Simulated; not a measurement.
## Run report: Si2H7Br, geometry relaxation

System: Si2H7Br.
Method: RKS PBE0-D4/def2-SVP.

The input holds or restrains some coordinates. Figures and captions count atoms from 1; the log counts them from 0 in places.

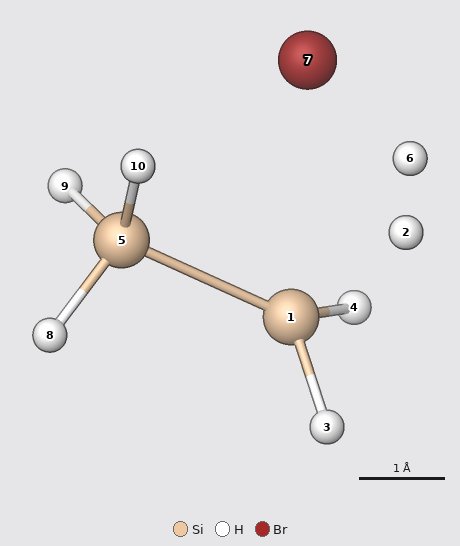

Fig. 1: The input geometry (ball-and-stick view, seen on its broad side; atoms are numbered from 1 in the order of the input). Bond lengths as drawn: H–Si 1.45 to 1.48 Å and Si–Si 2.32 Å.

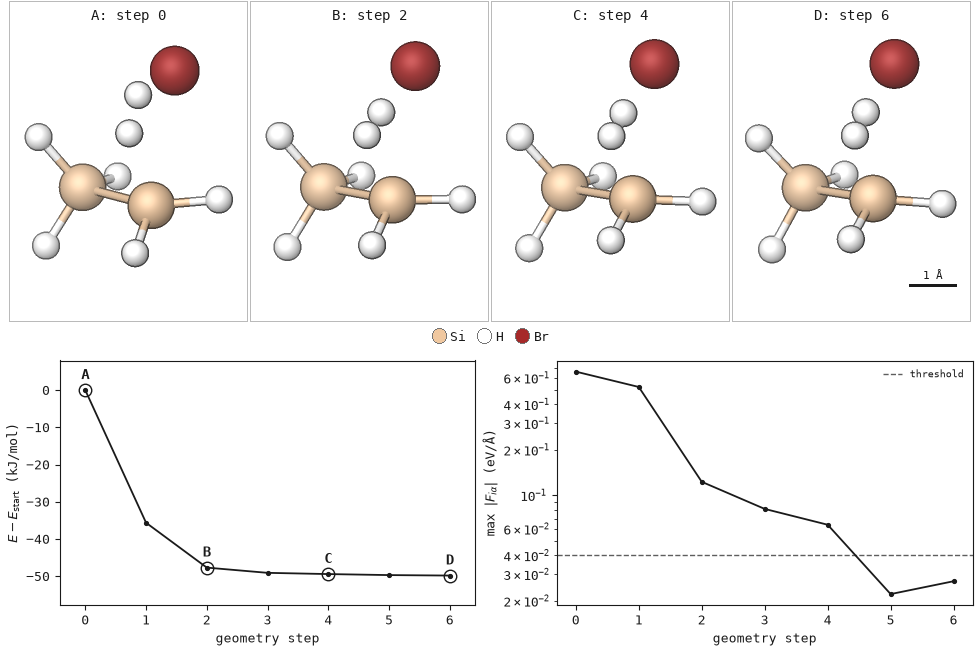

Fig. 2: Frames of the restrained relaxation (ball-and-stick view, seen at a tilt) above the curves, on which the letters mark them (the first geometry is step 0 here and step 1 in the log).

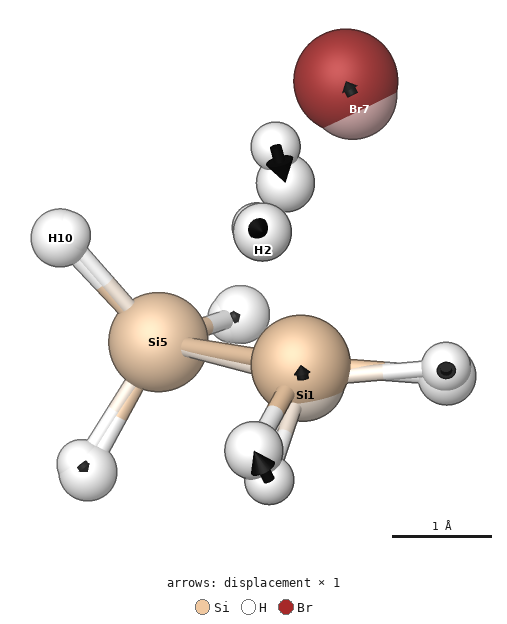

Fig. 3: Start (faint) and end (solid) with the displacements as black arrows, at true length (ball-and-stick view, seen at a tilt). The two geometries are laid on each other by the best rigid fit. After 6 geometry steps the energy has fallen by 49.8 kJ/mol. Largest force component: 0.66 eV/Å at the start, 0.027 eV/Å at the end. The largest move after the best rigid fit is that of H6, 0.41 Å. Largest moves by element: H 0.41 Å, Br 0.16 Å, Si 0.15 Å. Distances before and after: Si1–H4 1.454 → 1.484 Å, Si5–H10 1.460 → 1.486 Å, Si1–Si5 2.317 → 2.336 Å, Si1–H3 1.479 → 1.498 Å. Among the angles that change: H4–Si1–Si5 132.2° → 124.9°, H3–Si1–H4 103.7° → 108.5°, Si1–Si5–H10 110.8° → 107.8°. (Atoms are counted from 1 in the order of the input.)

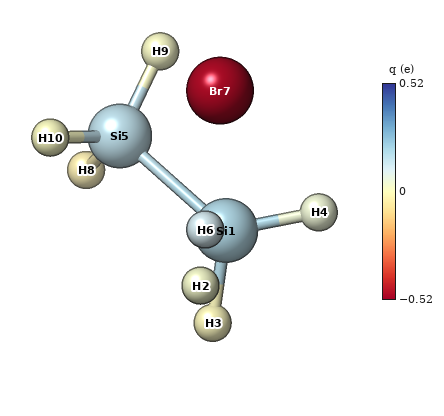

Fig. 4: Mulliken charges, as the colour of each atom (ball-and-stick view, seen at a tilt; atoms are numbered from 1 in the order of the input). By element: Si +0.18 to +0.20, H −0.05 to +0.11 and Br −0.49 e.

The input that produced these results follows, with the program's output.

### Input file
```yaml
crystal:
  periodic: [false, false, false]
  atoms:
    - {symbol: Si, position_ang: [-0.845200, -0.713500, -0.112000]}
    - {symbol: H, position_ang: [0.385300, -0.953200, -1.756700]}
    - {symbol: H, position_ang: [-0.972200, -2.177900, 0.055200]}
    - {symbol: H, position_ang: [-2.040300, -0.348000, -0.855000]}
    - {symbol: Si, position_ang: [0.508700, 0.478100, 1.342100]}
    - {symbol: H, position_ang: [0.592300, -0.187300, -2.171800]}
    - {symbol: Br, position_ang: [0.036300, 1.851700, -1.572600]}
    - {symbol: H, position_ang: [0.580100, -0.305900, 2.593900]}
    - {symbol: H, position_ang: [-0.108700, 1.760000, 1.665600]}
    - {symbol: H, position_ang: [1.863700, 0.596100, 0.811300]}
basis:
  gaussian: {orbitals: def2-SVP}
hamiltonian: {xc: pbe0, dispersion: d4}
relax: {f_tol: 0.04, max_steps: 150, escape_saddle: false, constraints: [{distance: [0, 6]}, {distance: [1, 5]}, {distance: [0, 1]}, {distance: [5, 6]}]}
```

Command:
```bash
dft run in.yaml --threads 4 --pin off --events-out ev --progress --plain --max-ram 9574MiB
```

### The program's output
```
Functional definition: PBE0
  name "PBE0"
  cite "Adamo & Barone, J. Chem. Phys. 110, 6158 (1999) doi:10.1063/1.478522"
  cite "Perdew, Burke & Ernzerhof, Phys. Rev. Lett. 77, 3865 (1996) doi:10.1103/PhysRevLett.77.3865"
  parent pbe
  parameter a = 0.25
  parameter kappa = 0.804
  parameter beta = 0.06672455060314922
  exchange = (1 - a)*pbe_x(kappa = kappa, mu = beta*pi^2/3) + a*exact_x
  correlation = pbe_c(beta = beta)
1062 factors; integrals over basis functions are off by at most 4.7e-4 eV
mean field evaluation 1: about -85883.3293 eV, gradient 1.6e1 eV
mean field evaluation 2: about -85877.0609 eV, gradient 4.3e1 eV
mean field evaluation 4: about -85884.4262 eV, gradient 9.7e-1 eV
mean field evaluation 8: about -85884.4309 eV, gradient 9.4e-3 eV
mean field -85884.43088175 eV, -3156.1946203463 hartree, gradient 5.7e-5 eV, S^2 0.000000; 0 other end points of the search recorded, 0 dependent functions left out
the calculation of the forces begins
reference -85884.43090944 eV, -3156.1946213637 hartree; 35, 35 occupied and 68, 68 virtual orbitals, 1062 factors
relax step   1: F+E_penalty+E_count = -85884.66148297 eV  Δ(F+E_penalty+E_count) = +0.000e0 eV  max|allowed force component| = 6.605e-1 eV/Å  Δτ_max = 0.0000 Å  (24 SCF iters, accepted)
  distance Si 0 - Br 6 held at 3.080689 Å   reaction = +3.5289e-1 eV/Å
  distance H 1 - H 5 held at 0.895410 Å   reaction = +8.3765e-1 eV/Å
  distance Si 0 - H 1 held at 2.068000 Å   reaction = +7.3000e-1 eV/Å
  distance H 5 - Br 6 held at 2.196747 Å   reaction = +5.4076e-1 eV/Å
these checks for a lower state are left out or cut short: starts, cluster_reference, orbital_swaps, neighbouring_geometries, increment
1062 factors; integrals over basis functions are off by at most 5.0e-4 eV
mean field evaluation 16: about -85884.7007 eV, gradient 6.2e0 eV
mean field -85884.79971446 eV, -3156.2081746984 hartree, gradient 1.5e-5 eV, S^2 0.000000; 0 other end points of the search recorded, 0 dependent functions left out
the calculation of the forces begins
reference -85884.79974204 eV, -3156.2081757118 hartree; 35, 35 occupied and 68, 68 virtual orbitals, 1062 factors
relax step   2: F+E_penalty+E_count = -85885.03064976 eV  Δ(F+E_penalty+E_count) = -3.692e-1 eV  max|allowed force component| = 5.226e-1 eV/Å  Δτ_max = 0.2196 Å  (30 SCF iters, accepted)
  distance Si 0 - Br 6 held at 3.080689 Å   reaction = +6.3704e-1 eV/Å
  distance H 1 - H 5 held at 0.895410 Å   reaction = +6.6552e-1 eV/Å
  distance Si 0 - H 1 held at 2.068000 Å   reaction = +6.2188e-1 eV/Å
  distance H 5 - Br 6 held at 2.196747 Å   reaction = +4.3288e-1 eV/Å
these checks for a lower state are left out or cut short: starts, cluster_reference, orbital_swaps, neighbouring_geometries, increment
1062 factors; integrals over basis functions are off by at most 7.5e-4 eV
mean field -85884.93070642 eV, -3156.2129885639 hartree, gradient 2.2e-5 eV, S^2 0.000000; 0 other end points of the search recorded, 0 dependent functions left out
the calculation of the forces begins
reference -85884.93073400 eV, -3156.2129895777 hartree; 35, 35 occupied and 68, 68 virtual orbitals, 1062 factors
relax step   3: F+E_penalty+E_count = -85885.15558383 eV  Δ(F+E_penalty+E_count) = -1.249e-1 eV  max|allowed force component| = 1.230e-1 eV/Å  Δτ_max = 0.2010 Å  (28 SCF iters, accepted)
  distance Si 0 - Br 6 held at 3.080689 Å   reaction = +6.5534e-1 eV/Å
  distance H 1 - H 5 held at 0.895410 Å   reaction = +5.7153e-1 eV/Å
  distance Si 0 - H 1 held at 2.068000 Å   reaction = +6.8219e-1 eV/Å
  distance H 5 - Br 6 held at 2.196747 Å   reaction = +2.8966e-1 eV/Å
these checks for a lower state are left out or cut short: starts, cluster_reference, orbital_swaps, neighbouring_geometries, increment
1062 factors; integrals over basis functions are off by at most 7.8e-4 eV
mean field evaluation 32: about -85884.9474 eV, gradient 3.5e-2 eV
mean field -85884.94740716 eV, -3156.2136023050 hartree, gradient 3.7e-5 eV, S^2 0.000000; 0 other end points of the search recorded, 0 dependent functions left out
the calculation of the forces begins
reference -85884.94743480 eV, -3156.2136033208 hartree; 35, 35 occupied and 68, 68 virtual orbitals, 1062 factors
relax step   4: F+E_penalty+E_count = -85885.17016979 eV  Δ(F+E_penalty+E_count) = -1.459e-2 eV  max|allowed force component| = 8.134e-2 eV/Å  Δτ_max = 0.1041 Å  (24 SCF iters, accepted)
  distance Si 0 - Br 6 held at 3.080689 Å   reaction = +6.4667e-1 eV/Å
  distance H 1 - H 5 held at 0.895410 Å   reaction = +7.1884e-1 eV/Å
  distance Si 0 - H 1 held at 2.068000 Å   reaction = +6.9108e-1 eV/Å
  distance H 5 - Br 6 held at 2.196747 Å   reaction = +2.3662e-1 eV/Å
these checks for a lower state are left out or cut short: starts, cluster_reference, orbital_swaps, neighbouring_geometries, increment
1062 factors; integrals over basis functions are off by at most 7.6e-4 eV
mean field -85884.95145026 eV, -3156.2137508862 hartree, gradient 1.8e-5 eV, S^2 0.000000; 0 other end points of the search recorded, 0 dependent functions left out
the calculation of the forces begins
reference -85884.95147802 eV, -3156.2137519063 hartree; 35, 35 occupied and 68, 68 virtual orbitals, 1062 factors
relax step   5: F+E_penalty+E_count = -85885.17359003 eV  Δ(F+E_penalty+E_count) = -3.420e-3 eV  max|allowed force component| = 6.389e-2 eV/Å  Δτ_max = 0.0441 Å  (24 SCF iters, accepted)
  distance Si 0 - Br 6 held at 3.080689 Å   reaction = +7.0730e-1 eV/Å
  distance H 1 - H 5 held at 0.895410 Å   reaction = +7.4516e-1 eV/Å
  distance Si 0 - H 1 held at 2.068000 Å   reaction = +6.4614e-1 eV/Å
  distance H 5 - Br 6 held at 2.196747 Å   reaction = +2.2887e-1 eV/Å
these checks for a lower state are left out or cut short: starts, cluster_reference, orbital_swaps, neighbouring_geometries, increment
1062 factors; integrals over basis functions are off by at most 7.4e-4 eV
mean field -85884.95372549 eV, -3156.2138344991 hartree, gradient 2.2e-5 eV, S^2 0.000000; 0 other end points of the search recorded, 0 dependent functions left out
the calculation of the forces begins
reference -85884.95375323 eV, -3156.2138355188 hartree; 35, 35 occupied and 68, 68 virtual orbitals, 1062 factors
relax step   6: F+E_penalty+E_count = -85885.17642865 eV  Δ(F+E_penalty+E_count) = -2.839e-3 eV  max|allowed force component| = 2.218e-2 eV/Å  Δτ_max = 0.0426 Å  (24 SCF iters, accepted)
  distance Si 0 - Br 6 held at 3.080689 Å   reaction = +7.3296e-1 eV/Å
  distance H 1 - H 5 held at 0.895410 Å   reaction = +7.6128e-1 eV/Å
  distance Si 0 - H 1 held at 2.068000 Å   reaction = +6.0279e-1 eV/Å
  distance H 5 - Br 6 held at 2.196747 Å   reaction = +2.2960e-1 eV/Å
these checks for a lower state are left out or cut short: starts, cluster_reference, orbital_swaps, neighbouring_geometries, increment
1062 factors; integrals over basis functions are off by at most 7.2e-4 eV
mean field -85884.95522936 eV, -3156.2138897653 hartree, gradient 1.4e-5 eV, S^2 0.000000; 0 other end points of the search recorded, 0 dependent functions left out
the calculation of the forces begins
reference -85884.95525711 eV, -3156.2138907854 hartree; 35, 35 occupied and 68, 68 virtual orbitals, 1062 factors
relax step   7: F+E_penalty+E_count = -85885.17773404 eV  Δ(F+E_penalty+E_count) = -1.305e-3 eV  max|allowed force component| = 2.699e-2 eV/Å  Δτ_max = 0.0328 Å  (24 SCF iters, accepted)
  distance Si 0 - Br 6 held at 3.080689 Å   reaction = +7.5953e-1 eV/Å
  distance H 1 - H 5 held at 0.895410 Å   reaction = +7.6978e-1 eV/Å
  distance Si 0 - H 1 held at 2.068000 Å   reaction = +5.9493e-1 eV/Å
  distance H 5 - Br 6 held at 2.196747 Å   reaction = +2.1508e-1 eV/Å
1062 factors; integrals over basis functions are off by at most 7.2e-4 eV
mean field evaluation 64: about -85884.9552 eV, gradient 2.4e-5 eV
mean field -85884.95522936 eV, -3156.2138897653 hartree, gradient 1.4e-5 eV, S^2 0.000000; 1 other end points of the search recorded, 0 dependent functions left out
the calculation of the forces begins
reference -85884.95525711 eV, -3156.2138907854 hartree; 35, 35 occupied and 68, 68 virtual orbitals, 1062 factors
Total energy: -85885.17776179 eV, -3156.2220676816 hartree
Atom 0 at    -0.751216    -0.658993    -0.214877 Å, force     0.530817     0.492134    -0.841054 eV/Å
Atom 1 at     0.329419    -1.160614    -1.905211 Å, force    -0.324190     0.915421     0.506856 eV/Å
Atom 2 at    -0.682018    -2.154579    -0.162450 Å, force     0.006393    -0.009020    -0.000086 eV/Å
Atom 3 at    -2.103814    -0.265714    -0.683247 Å, force     0.018703    -0.004619    -0.002408 eV/Å
Atom 4 at     0.502998     0.506042     1.374897 Å, force    -0.008023     0.026995    -0.007182 eV/Å
Atom 5 at     0.318952    -0.265638    -1.879359 Å, force    -0.021804    -0.554698     0.004902 eV/Å
Atom 6 at     0.164070     1.912824    -1.642691 Å, force    -0.205722    -0.844574     0.333577 eV/Å
Atom 7 at     0.486661    -0.321662     2.627774 Å, force     0.000655     0.003709     0.001737 eV/Å
Atom 8 at    -0.164571     1.811602     1.611260 Å, force     0.008048    -0.013527    -0.001795 eV/Å
Atom 9 at     1.899519     0.596831     0.873903 Å, force    -0.004876    -0.011821     0.005452 eV/Å
Dipole moment:    -0.206323    -0.950896     0.527321 e Å
```

### Trajectory as extended XYZ (Å, eV, eV/Å), 7 frames, from step=1 to step=7
```
10
Properties=species:S:1:pos:R:3:forces:R:3 step=1 energy=-85884.66148
Si   -0.8452   -0.7135   -0.1120    0.8381   0.3992  -1.1181
H     0.3853   -0.9532   -1.7567    0.0426   0.1430  -0.0689
H    -0.9722   -2.1779    0.0552    0.3235  -0.4671   0.0181
H    -2.0403   -0.3480   -0.8550   -0.5604   0.3968  -0.0678
Si    0.5087    0.4781    1.3421   -0.1391  -0.0177   0.1048
H     0.5923   -0.1873   -2.1718   -0.7742  -0.1766   1.1963
Br    0.0363    1.8517   -1.5726    0.1474  -0.3841  -0.0764
H     0.5801   -0.3059    2.5939    0.0041  -0.3349   0.3402
H    -0.1087    1.7600    1.6656   -0.3204   0.4886  -0.0199
H     1.8637    0.5961    0.8113    0.4383  -0.0472  -0.3081
10
Properties=species:S:1:pos:R:3:forces:R:3 step=2 energy=-85885.03065
Si   -0.8133   -0.6916   -0.1892    0.6879   0.6151  -0.8575
H     0.4329   -1.0798   -1.7932   -0.3060   0.5649   0.2731
H    -0.8751   -2.1712    0.0102    0.1844  -0.1722  -0.1907
H    -2.0847   -0.2823   -0.8283   -0.0410   0.0628   0.0558
Si    0.5040    0.4867    1.3482   -0.0897  -0.0195  -0.0698
H     0.4751   -0.2067   -1.9871   -0.4631  -0.2829   0.7465
Br    0.0628    1.9127   -1.5822    0.0183  -0.7891   0.0636
H     0.5750   -0.3336    2.5974   -0.0347  -0.1021   0.0649
H    -0.1417    1.7818    1.6454   -0.0893   0.1285  -0.0123
H     1.8649    0.5842    0.7788    0.1332  -0.0054  -0.0736
10
Properties=species:S:1:pos:R:3:forces:R:3 step=3 energy=-85885.15558
Si   -0.7879   -0.6720   -0.2149    0.5104   0.4770  -0.8227
H     0.4384   -1.1310   -1.8156   -0.5133   0.7024   0.5674
H    -0.8114   -2.1636   -0.0714    0.1230  -0.0569  -0.1064
H    -2.0841   -0.2627   -0.8164    0.0450   0.0079   0.0828
Si    0.5066    0.4986    1.3463   -0.0234  -0.0230  -0.0186
H     0.3637   -0.2387   -1.8229   -0.0259  -0.2999   0.0948
Br    0.0886    1.9304   -1.6112   -0.0897  -0.8338   0.2314
H     0.5609   -0.3446    2.5892   -0.0273   0.0032  -0.0208
H    -0.1508    1.7954    1.6400   -0.0091   0.0159  -0.0148
H     1.8760    0.5883    0.7767    0.0101   0.0072   0.0067
10
Properties=species:S:1:pos:R:3:forces:R:3 step=4 energy=-85885.17017
Si   -0.7892   -0.6614   -0.2085    0.6041   0.3456  -0.8520
H     0.3910   -1.1578   -1.8325   -0.4413   0.8817   0.5250
H    -0.7341   -2.1632   -0.1411   -0.0237   0.0813   0.0066
H    -2.1049   -0.2537   -0.7641    0.0144  -0.0229   0.0557
Si    0.4981    0.5119    1.3504    0.0163  -0.0358   0.0023
H     0.3367   -0.2643   -1.8111    0.0626  -0.4811  -0.0430
Br    0.1541    1.9154   -1.6087   -0.2024  -0.7840   0.2716
H     0.5441   -0.3413    2.5865   -0.0162   0.0259   0.0098
H    -0.1663    1.8063    1.6426   -0.0049  -0.0004  -0.0089
H     1.8705    0.6082    0.7865   -0.0089  -0.0104   0.0329
10
Properties=species:S:1:pos:R:3:forces:R:3 step=5 energy=-85885.17359
Si   -0.7714   -0.6533   -0.2119    0.5483   0.3942  -0.8702
H     0.3675   -1.1635   -1.8609   -0.3732   0.9030   0.5151
H    -0.7138   -2.1536   -0.1499   -0.0094   0.0639   0.0101
H    -2.0986   -0.2473   -0.7390    0.0070  -0.0245   0.0438
Si    0.4975    0.5080    1.3704    0.0203  -0.0332  -0.0026
H     0.3360   -0.2689   -1.8412    0.0131  -0.5181  -0.0257
Br    0.1453    1.9114   -1.6517   -0.1904  -0.8230   0.3482
H     0.5316   -0.3371    2.6122   -0.0237   0.0139  -0.0134
H    -0.1692    1.8039    1.6524    0.0060   0.0088  -0.0280
H     1.8751    0.6005    0.8197    0.0020   0.0151   0.0228
10
Properties=species:S:1:pos:R:3:forces:R:3 step=6 energy=-85885.17643
Si   -0.7623   -0.6548   -0.2171    0.5530   0.4487  -0.8124
H     0.3493   -1.1611   -1.8858   -0.3391   0.9039   0.5078
H    -0.6991   -2.1521   -0.1529    0.0037   0.0201  -0.0167
H    -2.1090   -0.2599   -0.6996    0.0141  -0.0023  -0.0046
Si    0.4985    0.5051    1.3715    0.0105   0.0109  -0.0124
H     0.3364   -0.2660   -1.8632   -0.0295  -0.5380   0.0013
Br    0.1611    1.9130   -1.6470   -0.2083  -0.8444   0.3373
H     0.5094   -0.3296    2.6198   -0.0147   0.0015  -0.0044
H    -0.1695    1.8057    1.6297    0.0059  -0.0002  -0.0119
H     1.8850    0.5998    0.8447    0.0044  -0.0005   0.0160
10
Properties=species:S:1:pos:R:3:forces:R:3 step=7 energy=-85885.17773
Si   -0.7512   -0.6590   -0.2149    0.5308   0.4921  -0.8411
H     0.3294   -1.1606   -1.9052   -0.3242   0.9154   0.5069
H    -0.6820   -2.1546   -0.1625    0.0064  -0.0090  -0.0001
H    -2.1038   -0.2657   -0.6832    0.0187  -0.0046  -0.0024
Si    0.5030    0.5060    1.3749   -0.0080   0.0270  -0.0072
H     0.3190   -0.2656   -1.8794   -0.0218  -0.5547   0.0049
Br    0.1641    1.9128   -1.6427   -0.2057  -0.8446   0.3336
H     0.4867   -0.3217    2.6278    0.0007   0.0037   0.0017
H    -0.1646    1.8116    1.6113    0.0080  -0.0135  -0.0018
H     1.8995    0.5968    0.8739   -0.0049  -0.0118   0.0055
```

### Summary

| quantity | value |
| --- | --- |
| outcome | converged under the restraints of the input |
| total energy | −85885.1778 eV |
| mean-field energy | −85884.9553 eV |
| dispersion energy | −0.2225 eV |
| SCF solution under orbital rotations | stable |
| largest force (length of the vector) at the end, held atoms and coordinates included | 1.110 eV/Å |
| dipole moment | 5.32 D |
| hardware | 4 threads of Arm Neoverse V2, 23 GiB of memory available, shared host |
| wall time | 9.5 s (CPU time 32 s) |
| peak memory | 0.24 GiB |
